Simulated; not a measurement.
# KCdF3 (Pm-3m): following an unstable mode

Aim: this structure of KCdF3 (Pm-3m) is to be tested for unstable modes, and one is followed downhill.

Method: DFT PBEsol, scalar-relativistic, plane waves, PAW; PAW set soft_1.

**1. The structure**

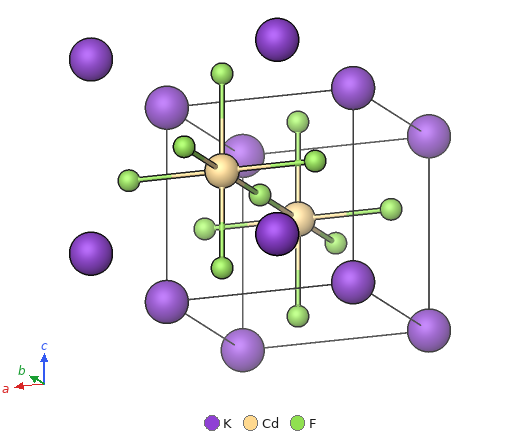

Start, viewed from a free direction; potassium purple, cadmium orange, fluorine green. 1×2×1 cells are drawn. Some periodic images of atoms are drawn too.

**2. Phonons on a q mesh**

The cell comes from relaxations at this level that are not shown. Stability and thermal properties need the whole zone. Linear response on a 4×4×4 q mesh gives force constants as far as a supercell of that size would, and the tensors from the zone-centre run are typed in so that the long-range dipole term is interpolated apart.

Contents of input.yaml:

```yaml
crystal:
  lattice:
    - [4.3853585298, 0.0, 0.0]
    - [0.0, 4.3853585298, 0.0]
    - [0.0, 0.0, 4.3853585298]
  atoms:
    - { symbol: K, position: [0.0, 0.0, 0.0] }
    - { symbol: Cd, position: [0.5, 0.5, 0.5] }
    - { symbol: F, position: [0.0, 0.5, 0.5] }
    - { symbol: F, position: [0.5, 0.0, 0.5] }
    - { symbol: F, position: [0.5, 0.5, 0.0] }
kpoints:
  mp_grid: { grid: [8, 8, 8] }
hamiltonian:
  xc: pbesol
  pseudopotentials: { kind: paw, paw: { folder: soft_1 }, xc_functional: pbe }
scf:
  occupations: { method: fixed }
output:
  eigenvalues: true
phonons:
  method: dfpt
  qmesh: [4, 4, 4]
  temperatures: { t_max: 1000, t_step: 50 }
  qpath:
    path:
      - [[0.0, 0.0, 0.0], [0.0, 0.5, 0.0], [0.5, 0.5, 0.0], [0.0, 0.0, 0.0], [0.5, 0.5, 0.5], [0.0, 0.5, 0.0]]
      - [[0.5, 0.5, 0.5], [0.5, 0.5, 0.0]]
    npoints: 10
  non_analytic_term:
    high_frequency_dielectric_tensor: [[2.3682, 0.0, 0.0], [0.0, 2.3682, 0.0], [0.0, 0.0, 2.3682]]
    born_effective_charges:
      - { species: K, tensor: [[1.1973, 0.0, 0.0], [0.0, 1.1973, 0.0], [0.0, 0.0, 1.1973]] }
      - { species: Cd, tensor: [[2.324, 0.0, 0.0], [0.0, 2.324, 0.0], [0.0, 0.0, 2.324]] }
      - { species: F, tensor: [[-1.7887, 0.0, 0.0], [0.0, -0.8663, 0.0], [0.0, 0.0, -0.8663]] }
      - { species: F, tensor: [[-0.8663, 0.0, 0.0], [0.0, -1.7887, 0.0], [0.0, 0.0, -0.8663]] }
      - { species: F, tensor: [[-0.8663, 0.0, 0.0], [0.0, -0.8663, 0.0], [0.0, 0.0, -1.7887]] }
    source: "zone-centre run at this cell"
```

Launch:

```bash
> dft run input.yaml --threads 4 --pin off --max-ram 10240MiB --backend cpu --events-out ev --progress --plain --runs-dir out
```

Numbers of over 12 decimals in the logs are rounded to 6 here.

Log:

```text
Engine: dft, aarch64-unknown-linux-gnu
Pseudopotentials: kind: paw
Pseudopotential: K, paw, valence charge 9, recommended cutoff 420 eV (normal), soft_1/K.paw
Pseudopotential: Cd, paw, valence charge 20, recommended cutoff 420 eV (normal), soft_1/Cd.paw
Pseudopotential: F, paw, valence charge 7, recommended cutoff 420 eV (normal), soft_1/F.paw
Functional definition: PBEsol
  exchange = pbesol_x
  correlation = pbesol_c
Crystal: 5 atoms, lattice volume = 84.336 Å³
Basis set: ecut = 420 eV, 1647 PW (Γ), exchange–correlation on 60×60×60 points (8 copies of the dense FFT grid, shifted against one another)
Bands: 30, of which v1, the nominal top of the filled ones, is band 25 counted from 1 (24 counted from 0)
Symmetry: 48 space group operations
k-points: 35 of 512
Non-local potential: K, projectors of the file, l = 0: 3, l = 1: 2, l = 2: 2
Non-local potential: Cd, projectors of the file, l = 0: 3, l = 1: 2, l = 2: 2, l = 3: 1
Non-local potential: F, projectors of the file, l = 0: 2, l = 1: 2, l = 2: 1
PAW form: soft (Blöchl's): semilocal exchange-correlation on the pseudo side does not see the compensation charge
PAW frozen core: K, regenerated for the run's functional, and the local potential with it (the file was generated under x = pbe(κ = 0.804, μ = 0.219515), c = pbe(β = 0.066725))
PAW frozen core: Cd, regenerated for the run's functional, and the local potential with it (the file was generated under x = pbe(κ = 0.804, μ = 0.219515), c = pbe(β = 0.066725))
PAW frozen core: F, regenerated for the run's functional, and the local potential with it (the file was generated under x = pbe(κ = 0.804, μ = 0.219515), c = pbe(β = 0.066725))
PAW one-centre angular grid: K, 110 points (default); XC on 64 Gauss nodes
PAW one-centre angular grid: Cd, 590 points (default); XC on 64 Gauss nodes
PAW one-centre angular grid: F, 110 points (default); XC on 64 Gauss nodes
Initial density: superposition of atomic densities (chi_scale 0.1, normalization cell, long waves kept (reshape's long-wave potential 0.00 eV rms))
Initial wavefunctions: pseudopotential atomic-orbital guess
Functional: x = pbesol(κ = 0.804, μ = 0.123457), c = pbesol(β = 0.046)
SCF iter   1: F=—  HF=-12114.354701 eV  |F-HF|=—  |Δ(HF+E_count)|=         —  Δρ=2.08e-1  dr2=3.07e1  ethr=3.10e-3  ⟨swp⟩=4.4  Hψ=3814  notcnv=0  defer=66
preconditioner: auto → Resta (q_TF=auto, 2.501 Å⁻¹)  ε∞=3.9  [insulator: Δε(μ)=0.662 eV  Ē_g=14.906 eV  n_scr=26 (ndim 8)  ℏωp=25.6 eV  f_vac=0.069  ε∞_Penn≈3.9]
SCF iter   2: F=—  HF=-12105.863084 eV  |F-HF|=—  |Δ(HF+E_count)|=    8.49e0  Δρ=7.21e-2  dr2=2.54e0  ethr=3.10e-3  ⟨swp⟩=3.9  Hψ=2828  notcnv=0  defer=92
SCF iter   3: F=—  HF=-12105.263606 eV  |F-HF|=—  |Δ(HF+E_count)|=   5.99e-1  Δρ=2.21e-2  dr2=4.88e-1  ethr=3.10e-3  ⟨swp⟩=2.0  Hψ=2146  notcnv=0  defer=59
SCF iter   4: F=—  HF=-12105.118534 eV  |F-HF|=—  |Δ(HF+E_count)|=   1.45e-1  Δρ=5.98e-3  dr2=4.24e-2  ethr=9.76e-4  ⟨swp⟩=2.7  Hψ=1912  notcnv=0  defer=92
SCF iter   5: F=—  HF=-12105.114991 eV  |F-HF|=—  |Δ(HF+E_count)|=   3.54e-3  Δρ=2.08e-3  dr2=3.58e-3  ethr=8.47e-5  ⟨swp⟩=2.3  Hψ=1926  notcnv=0  defer=97
SCF iter   6: F=—  HF=-12105.116637 eV  |F-HF|=—  |Δ(HF+E_count)|=   1.65e-3  Δρ=5.35e-4  dr2=1.77e-4  ethr=7.16e-6  ⟨swp⟩=2.9  Hψ=1862  notcnv=0  defer=99
SCF iter   7: F=—  HF=-12105.116761 eV  |F-HF|=—  |Δ(HF+E_count)|=   1.24e-4  Δρ=6.42e-5  dr2=2.67e-6  ethr=3.53e-7  ⟨swp⟩=2.0  Hψ=1916  notcnv=0  defer=97
SCF iter   8: F=—  HF=-12105.116769 eV  |F-HF|=—  |Δ(HF+E_count)|=   8.22e-6  Δρ=1.22e-5  dr2=1.14e-7  ethr=5.35e-9  ⟨swp⟩=2.0  Hψ=1698  notcnv=0  defer=55
SCF iter   9: F=—  HF=-12105.116770 eV  |F-HF|=—  |Δ(HF+E_count)|=   5.94e-7  Δρ=2.20e-6  dr2=4.76e-9  ethr=2.29e-10  ⟨swp⟩=2.0  Hψ=1733  notcnv=0  defer=66
SCF iter  10: F=—  HF=-12105.116770 eV  |F-HF|=—  |Δ(HF+E_count)|=   2.54e-8  Δρ=5.39e-7  dr2=3.54e-10  ethr=9.53e-12  ⟨swp⟩=2.0  Hψ=1695  notcnv=0  defer=71
SCF iter  11: F=—  HF=-12105.116770 eV  |F-HF|=—  |Δ(HF+E_count)|=  6.44e-10  Δρ=3.55e-7  dr2=7.73e-11  ethr=1.00e-12  ⟨swp⟩=2.0  Hψ=1625  notcnv=0  defer=71
SCF iter  12: F=-12105.116770 eV  HF=-12105.116770 eV  |F-HF|=3.64e-12  |Δ(HF+E_count)|=  1.46e-11  Δρ=8.08e-8  dr2=4.75e-12  ethr=1.00e-12  ⟨swp⟩=10.8  Hψ=5961  notcnv=0
SCF 1 converged in 12 iterations: F = -12105.116770 eV  dr2 = 4.75e-12
  greatest PAW one-centre occupation: 1.000 electrons in one spin orbital (limit 2), on the Cd atom at site 1 (counted from 0), in its partial waves of l = 1
NSCF: frozen V_eff on 35 k-points
NSCF: frozen V_eff on 125 k-points
DFPT response loops at q = (0, 0, 0) (fractional): preconditioner auto → none (the input reference at scf.mixing.eps_inf says where Resta's filter doesn't serve); β = 0.50; Broyden in place of MSR1
NSCF: frozen V_eff on 400 k-points
DFPT response loops at q = (0, 0, 0.25) (fractional): mixed as the last ones told, above
NSCF: frozen V_eff on 250 k-points
DFPT response loops at q = (0, 0, -0.5) (fractional): mixed as the last ones told, above
NSCF: frozen V_eff on 640 k-points
DFPT response loops at q = (0, 0.25, 0.25) (fractional): mixed as the last ones told, above
NSCF: frozen V_eff on 400 k-points
DFPT response loops at q = (0, 0.25, -0.5) (fractional): mixed as the last ones told, above
NSCF: frozen V_eff on 250 k-points
DFPT response loops at q = (0, -0.5, -0.5) (fractional): mixed as the last ones told, above
NSCF: frozen V_eff on 1024 k-points
DFPT response loops at q = (0.25, 0.25, 0.25) (fractional): mixed as the last ones told, above
NSCF: frozen V_eff on 640 k-points
DFPT response loops at q = (0.25, 0.25, -0.5) (fractional): mixed as the last ones told, above
NSCF: frozen V_eff on 400 k-points
DFPT response loops at q = (0.25, -0.5, -0.5) (fractional): mixed as the last ones told, above
NSCF: frozen V_eff on 250 k-points
DFPT response loops at q = (-0.5, -0.5, -0.5) (fractional): mixed as the last ones told, above
SCF converged after 12 iterations
Free energy (F): -12105.116770 eV
Harris-Foulkes:  -12105.116770 eV  (|F-HF|=3.64e-12)
Internal energy: -12105.116770 eV  (E = F + TS)
E sigma→0 (E₀):  -12105.116770 eV
Fermi energy:    3.943391 eV
--- Per-component energies (eV) ---
  E_band       = -697.681806
  E_kinetic    = 1286.147212
  E_local      = -6505.914962  (includes V_loc(G=0)·N_el)
  E_nonlocal   = 402.929763
  E_hartree    = 2789.877393
  E_xc         = -516.046956
  E_vxc        = -652.458316  (∫ρ·V_xc dr)
  E_paw        = -5388.352051  (= ΣΔE_a)
  E_vpaw       = -808.142396  (= ΣTr[D̂ρ^β])
  E_aug_tail   = 0.002202  (compensation charges beyond the density's cutoff)
  E_ewald      = -4174.336546
  E_core_change = 0.577174  (= ΣΔE_core)
  E_smearing   = -0.000000  (= −TS)
  E_closure    = -0.000000  (closes the sum)
  Σ components = -12105.116770   (vs F -12105.116770, Δ=0.00e0)
--- Band table (eV; the first three rows and the last of 35) ---
  k-point 0: bands = [... 21 lower, 2.1032, 2.1631, 2.1631, 2.1631, 6.9032, 12.1362, 12.1362, 12.5074, ... 1 higher]
  k-point 1: bands = [... 21 lower, 2.1114, 2.1256, 2.1738, 2.1738, 7.1701, 12.1583, 12.2339, 12.5995, ... 1 higher]
  k-point 2: bands = [... 21 lower, 2.1096, 2.1096, 2.2236, 2.2236, 7.8869, 11.8975, 12.4788, 13.1197, ... 1 higher]
  k-point 34: bands = [... 21 lower, 2.5232, 2.5232, 3.9434, 3.9434, 11.5804, 11.5804, 11.5804, 12.7265, ... 1 higher]
--- Phonons (Γ-DFPT): 4 representative perturbations + reference (Σ response iterations 13) ---
  ASR residual: 2.261e-4 → 0.000e0 eV/Å²; symmetrization residual: 8.838e-6 eV/Å²
  ASR residual per site (eV/Å²): 3.64e-5 1.31e-5 2.26e-4 2.26e-4 2.26e-4
  Γ frequencies (cm⁻¹): -42.28 -42.28 -42.28 0.00 0.00 0.00 33.47 33.47 33.47 124.46 124.46 124.46 426.91 426.91 426.91
--- Phonons (arbitrary-q DFPT): 10 irreducible q on the 4×4×4 mesh ---
  q = [0.0000, 0.0000, 0.0000] (star 1, of the zone-centre solve; hermiticity 1.56e-6, symmetrization 1.21e-11): -42.28 -42.28 -42.28 -0.00 0.00 0.00 33.47 33.47 33.47 124.46 124.46 124.46 426.91 426.91 426.91
  q = [0.0000, 0.0000, 0.2500] (star 6, 9 solved perturbations in 1560 linear systems a pass and spin channel, the states on 200 of 512 k-point pairs; hermiticity 7.22e-7, symmetrization 1.57e-12): -37.55 -37.55 17.76 17.76 49.64 56.79 56.79 81.76 116.87 116.87 119.38 195.73 426.49 426.49 469.61
  q = [0.0000, 0.0000, -0.5000] (star 3, 9 solved perturbations in 975 linear systems a pass and spin channel, the states on 125 of 512 k-point pairs; hermiticity 1.05e-6, symmetrization 7.88e-12): -30.99 -30.99 14.69 14.69 61.44 88.97 88.97 97.93 97.93 104.79 136.70 220.14 426.08 426.08 451.20
  q = [0.0000, 0.2500, 0.2500] (star 12, 9 solved perturbations in 2460 linear systems a pass and spin channel, the states on 320 of 512 k-point pairs; hermiticity 1.07e-6, symmetrization 1.31e-13): -59.05 -38.51 -28.76 42.40 45.03 58.50 80.86 103.01 109.93 123.14 161.42 195.86 385.31 426.08 484.88
  q = [0.0000, 0.2500, -0.5000] (star 12, 15 solved perturbations on 200 of 512 k-point pairs; hermiticity 8.73e-7, symmetrization 8.70e-13): -72.36 -32.29 -8.08 10.55 45.52 83.50 93.02 93.35 113.36 155.04 163.66 213.23 364.90 425.66 480.86
  q = [0.0000, -0.5000, -0.5000] (star 3, 9 solved perturbations in 975 linear systems a pass and spin channel, the states on 125 of 512 k-point pairs; hermiticity 8.99e-7, symmetrization 7.63e-13): -96.57 -45.85 -45.85 34.26 75.39 75.39 77.22 118.77 118.77 176.73 201.36 201.36 326.59 425.24 485.15
  q = [0.2500, 0.2500, 0.2500] (star 8, 4 solved perturbations in 1376 linear systems a pass and spin channel, the states on 512 of 512 k-point pairs; hermiticity 6.26e-7, symmetrization 2.13e-12): -64.21 -52.37 -52.37 4.14 4.14 57.53 116.72 116.72 124.65 156.93 156.93 194.59 384.78 384.78 498.27
  q = [0.2500, 0.2500, -0.5000] (star 12, 9 solved perturbations in 2460 linear systems a pass and spin channel, the states on 320 of 512 k-point pairs; hermiticity 7.52e-7, symmetrization 2.81e-12): -77.52 -64.05 -51.10 -22.64 20.03 45.08 118.14 138.19 147.65 155.51 169.12 206.74 355.53 384.24 498.75
  q = [0.2500, -0.5000, -0.5000] (star 6, 9 solved perturbations in 1560 linear systems a pass and spin channel, the states on 200 of 512 k-point pairs; hermiticity 6.41e-7, symmetrization 9.06e-13): -97.10 -70.40 -70.40 3.51 3.51 21.78 137.45 150.74 150.74 174.29 195.53 195.53 326.51 372.27 503.16
  q = [-0.5000, -0.5000, -0.5000] (star 1, 4 solved perturbations in 350 linear systems a pass and spin channel, the states on 125 of 512 k-point pairs; hermiticity 8.11e-10, symmetrization 7.77e-12): -97.64 -97.64 -97.64 -20.06 -20.06 -20.06 172.38 172.38 172.38 184.52 184.52 184.52 326.42 326.42 508.67
  sum rule: each row above includes the acoustic sum rule's correction from the zone centre's row sums; it moved no ω² by more than (1.80 cm⁻¹)²
  mesh force constants: q→R imaginary residual 7.19e-19; ASR residual 2.261e-4 → 0.000e0 eV/Å²; symmetrization residual 1.243e-14 eV/Å²
  interpolated dispersion: 63 rows × 15 modes
  density of states and harmonic sums: on the 16×16×16 q-mesh, interpolated from the force constants of a 4×4×4 supercell (with the dipole–dipole term of supplied tensors)
  largest difference from the sums on the solved wave vectors: F 1.30e-1 eV, S 1.47e-4 and C_V 1.79e-5 eV/K
  zero-point energy: 0.137848 eV/cell   skipped modes (ω ≤ 0): 551, of them read as no rigid motion or as one in doubt: 548 (3.341e0 modes/cell left out, lowest -97.64 cm⁻¹)   left out of the sums: 2.23e-1 of the cell's modes: C_V's classical limit lies that fraction below 3 k_B per atom; for a crystal, a wire or a layer, F and S can be off by more, and a phonons.interpolated_qmesh denser along its periods is the remedy for the sampling
```

Run time: 14 min. Hardware: 4 threads of Arm Neoverse V1, shared host; peak memory 2.9 GiB.

The column dr2 measures how far the density is from self-consistency, as an energy; F and HF (Harris–Foulkes) agree once it is small.

This step gave:

- gap on the k-mesh: 2.960 eV
- volume per atom: 16.87 Å³
- sum-rule residual before enforcement: 2.26e-4 eV/Å²
- lowest frequency on the path: -97.64 cm⁻¹
- point group: m-3m
- highest frequency on the path or at a solved wavevector: 508.7 cm⁻¹
- highest optical mode at the zone centre (no LO-TO term): 426.9 cm⁻¹
- lowest optical zone-centre mode: -42.28 cm⁻¹
- lowest mode on the q mesh (acoustic modes at Γ apart): -97.64 cm⁻¹

Frequencies (cm⁻¹) solved at each irreducible wavevector; negative means imaginary. Frequencies by wavevector, by row:

| q in reciprocal lattice units | star | mode 1 | mode 2 | mode 3 | mode 4 | mode 13 | mode 14 | mode 15 |
| --- | --- | --- | --- | --- | --- | --- | --- | --- |
| 0 0 0 | 1 | -42.3 | -42.3 | -42.3 | 0 | 426.9 | 426.9 | 426.9 |
| 0 0 0.25 | 6 | -37.5 | -37.5 | 17.8 | 17.8 | 426.5 | 426.5 | 469.6 |
| 0 0 -0.5 | 3 | -31 | -31 | 14.7 | 14.7 | 426.1 | 426.1 | 451.2 |
| 0 0.25 0.25 | 12 | -59 | -38.5 | -28.8 | 42.4 | 385.3 | 426.1 | 484.9 |
| 0 0.25 -0.5 | 12 | -72.4 | -32.3 | -8.1 | 10.6 | 364.9 | 425.7 | 480.9 |
| 0 -0.5 -0.5 | 3 | -96.6 | -45.9 | -45.9 | 34.3 | 326.6 | 425.2 | 485.1 |
| 0.25 0.25 0.25 | 8 | -64.2 | -52.4 | -52.4 | 4.1 | 384.8 | 384.8 | 498.3 |
| 0.25 0.25 -0.5 | 12 | -77.5 | -64 | -51.1 | -22.6 | 355.5 | 384.2 | 498.8 |
| 0.25 -0.5 -0.5 | 6 | -97.1 | -70.4 | -70.4 | 3.5 | 326.5 | 372.3 | 503.2 |
| -0.5 -0.5 -0.5 | 1 | -97.6 | -97.6 | -97.6 | -20.1 | 326.4 | 326.4 | 508.7 |

Interpolated from a 4×4×4 q mesh, with the LO-TO term (at Γ the limit along the path; where Γ stands inside the path, tables give the limit on arrival). Phonon branches along the path, in cm⁻¹:

| point | branch 1 | branch 2 | branch 3 | branch 4 | branch 12 | branch 13 | branch 14 | branch 15 |
| --- | --- | --- | --- | --- | --- | --- | --- | --- |
| Γ | -42 | -42 | 0 | 0 | 185 | 427 | 427 | 485 |
| X | -31 | -31 | 15 | 15 | 220 | 426 | 426 | 451 |
| M | -97 | -46 | -46 | 34 | 201 | 327 | 425 | 485 |
| Γ | -42 | -42 | 0 | 0 | 185 | 427 | 427 | 485 |
| R | -98 | -98 | -98 | -20 | 184 | 326 | 326 | 509 |
| X | -31 | -31 | 15 | 15 | 220 | 426 | 426 | 451 |
| jump to R | -98 | -98 | -98 | -20 | 184 | 326 | 326 | 509 |
| M | -97 | -46 | -46 | 34 | 201 | 327 | 425 | 485 |

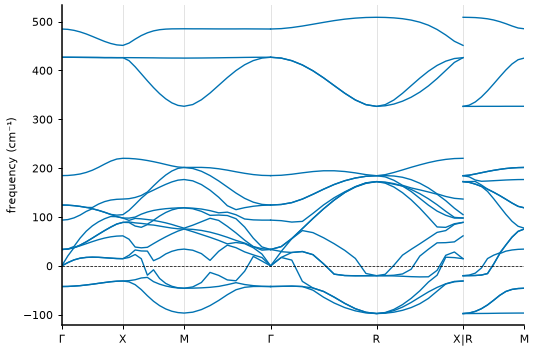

Phonon branches along the path.

Symmetry leaves 10 wavevectors to solve. The lowest mode among them, the acoustic zeros apart, lies at q = (-0.5, -0.5, -0.5) and is imaginary, 97.6i cm⁻¹, so the energy falls along it.

**3. The mode frozen in, largest atomic shift 0 Å**

The mode followed lies at q = (-0.5, -0.5, -0.5) with frequency 97.6i cm⁻¹ and is 3-fold degenerate, the softest among the wavevectors solved. At small amplitude the distorted cell has space group no. 167 by a symmetry search on the positions. The undistorted cell that holds it gives the zero of energy on the same k mesh.

System of this step: KCdF3. Symmetry: Pm-3m, No. 221, cubic system. The conventional cell has a = 4.385 Å, b = 4.385 Å, c = 4.385 Å, α = 90.00°, β = 90.00°, γ = 90.00°. K has 12 F at 3.10 Å nearest. Nearest to Cd lie 6 F at 2.19 Å. Nearest to F lie 2 Cd at 2.19 Å and 4 K at 3.10 Å. Farther neighbours and most contacts between anions are not listed.

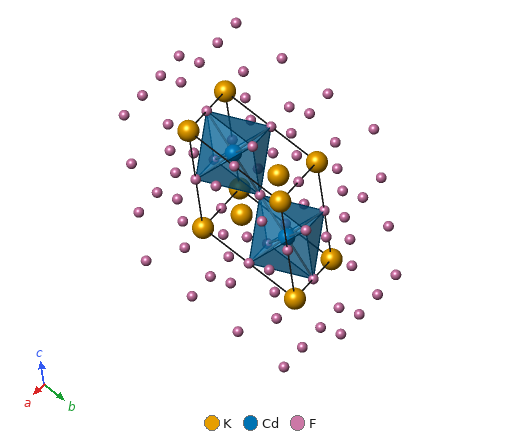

The cell of this step (potassium orange, cadmium blue, fluorine pink). Some periodic images of atoms are drawn too.

Contents of input.yaml:

```yaml
crystal:
  lattice:
    - [4.3853585298, 4.3853585298, 0.0]
    - [4.3853585298, 0.0, 4.3853585298]
    - [4.3853585298, 0.0, -4.3853585298]
  atoms:
    - { symbol: K, position: [0.0, 0.0, 0.0] }
    - { symbol: K, position: [0.0, 0.5, 0.5] }
    - { symbol: Cd, position: [0.5, 0.25, 0.75] }
    - { symbol: Cd, position: [0.5, 0.75, 0.25] }
    - { symbol: F, position: [0.5, 0.5, 0.0] }
    - { symbol: F, position: [0.5, 0.0, 0.5] }
    - { symbol: F, position: [0.0, 0.5, 0.0] }
    - { symbol: F, position: [0.0, 0.0, 0.5] }
    - { symbol: F, position: [0.5, 0.0, 1.0] }
    - { symbol: F, position: [0.5, 0.5, 0.5] }
kpoints:
  mp_grid: { grid: [6, 6, 6] }
hamiltonian:
  xc: pbesol
  pseudopotentials: { kind: paw, paw: { folder: soft_1 }, xc_functional: pbe }
scf:
  occupations: { method: gaussian, width: 0.02 }
output:
  forces: true
  stress: true
  eigenvalues: true
```

Log:

```text
[...]
Crystal: 10 atoms, lattice volume = 168.673 Å³
Basis set: ecut = 420 eV, 3287 PW (Γ), exchange–correlation on 90×90×90 points (8 copies of the dense FFT grid, shifted against one another)
Bands: 60, of which v1, the nominal top of the filled ones, is band 50 counted from 1 (49 counted from 0)
Symmetry: 96 space group operations
[...]
k-points: 16 of 216
[...]
k-point 0: bands = [... 46 lower, 2.5232, 2.5232, 3.9433, 3.9433, 6.9031, 11.5804, 11.5804, 11.5804, ... 4 higher]
  k-point 1: bands = [... 46 lower, 2.4617, 2.4938, 3.7709, 3.7709, 7.2491, 11.1794, 11.7893, 11.7893, ... 4 higher]
  k-point 2: bands = [... 46 lower, 2.4145, 2.4147, 3.3291, 3.3291, 8.1148, 10.3081, 12.2924, 12.2924, ... 4 higher]
  k-point 15: bands = [... 46 lower, 2.3399, 2.4430, 2.8312, 3.6218, 9.6793, 10.3086, 11.0437, 11.7039, ... 4 higher]
[key lines of the parts left out:]
SCF converged after 9 iterations
Free energy (F): -24210.233489 eV
Fermi energy:    5.423297 eV
P = ⅓ Tr σ = 0.0038 GPa (0.038 kbar)
```

The job ended after 2.9 s (4 threads; peak memory 0.59 GiB; 11 s of CPU time).

Numbers from this step:

```yaml
pressure: 0.003767 GPa
energy_from_the_undistorted_cell: 0 meV/atom
```

At this level the gap is 2.96 eV on the k-mesh of the self-consistent run, which can miss the band edges.

(Continued in part 2 of 2.)

[Logs are printed without paths, hosts, clocks, repeated set-up lines and the standing remarks that a program may print on its own settings, such as how far it seeks lower states.]

[Hosts, paths, dates, database ids (printed as entryN), source tags and the programs' standing remarks are cut or masked in the printed files.]
